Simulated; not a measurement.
# Counting the atoms in a cell of SrZrO₃

SrZrO₃ (space group P4/mbm, No. 127), with a = 5.740 Å and c = 4.169 Å. The picture shows the structure after relaxing cell and atoms with PBEsol.

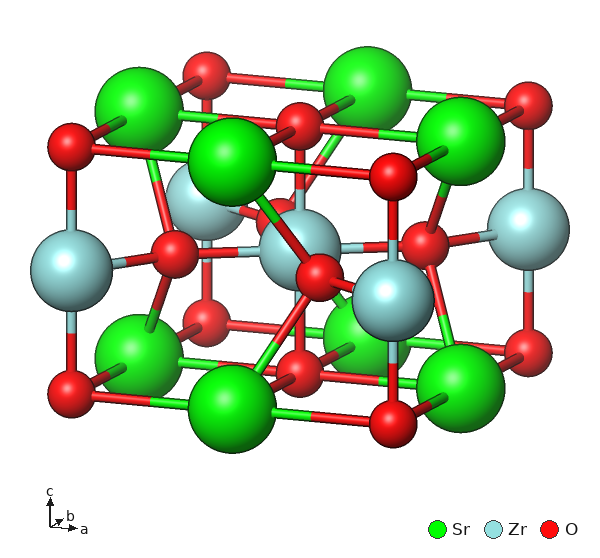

An atom on a face belongs half to this cell, one on an edge a quarter and one at a corner an eighth, since the neighbouring cells share it. That gives:

| element | place | drawn | share of each | atoms |
| --- | --- | --- | --- | --- |
| Sr | on an edge | 8 | 1/4 | 2 |
| Zr | on an edge | 4 | 1/4 | 1 |
| Zr | inside | 1 | 1 | 1 |
| O | at a corner | 8 | 1/8 | 1 |
| O | on a face | 2 | 1/2 | 1 |
| O | inside | 4 | 1 | 4 |

So the cell holds 2 Sr, 2 Zr and 6 O, which is two formula units of SrZrO₃.

Its volume is 137.36 Å³ and the atoms in it weigh 453.68 u, so the density is 453.68 × 1.6605 / 137.36 = 5.48 g/cm³.

The structure is taken as given: this run doesn't tell whether it is the form that the compound takes at room conditions.

The run (cell relaxation, PBEsol, SrZrO3, 10 atoms, k-mesh 4×4×6, cutoff 600 eV) took 18 s on 4 threads of Arm Neoverse V1, shared host.
